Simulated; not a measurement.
# Si on the Sc site in Sc₂Si₂O₇: how the atoms around it move

Si on the Sc site in Sc₂Si₂O₇, a crystal with space group C2/m: charge state +1, in a supercell of 88 atoms. The atoms were relaxed with PBEsol.

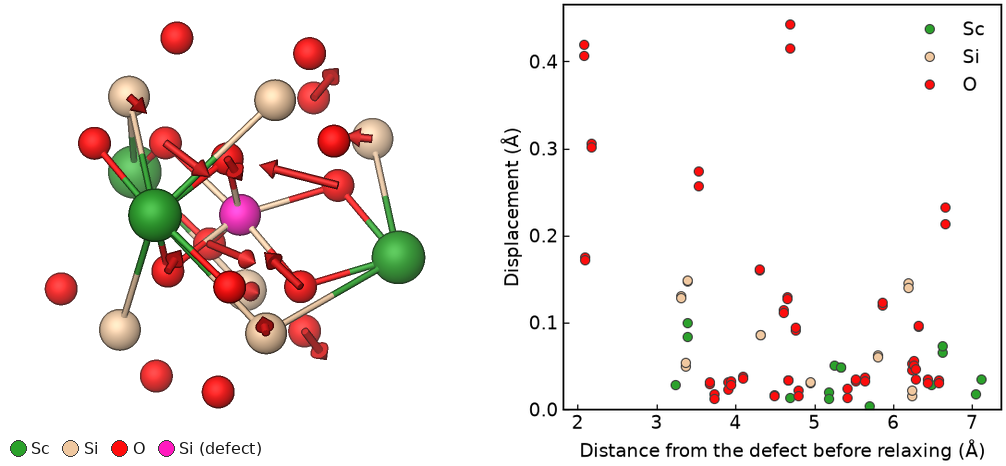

Left: the surroundings of the defect before relaxing, with arrows 4 times as long as the displacements. Right: how far each other atom moves.

The nearest neighbours of the Si atom are six O. Their distance from it shrinks from 2.11 to 1.85 Å on average. The largest displacement of another atom is 0.44 Å; beyond 4.7 Å, half the shortest distance between a defect and its periodic image, no atom moves by more than 0.24 Å.

Cost of the run (relaxation of atoms, PBEsol, Sc15Si17O56, 88 atoms, charge +1, k-mesh 1×1×1, cutoff 420 eV): 56 s of wall time on 4 threads of Arm Neoverse V2, shared host.
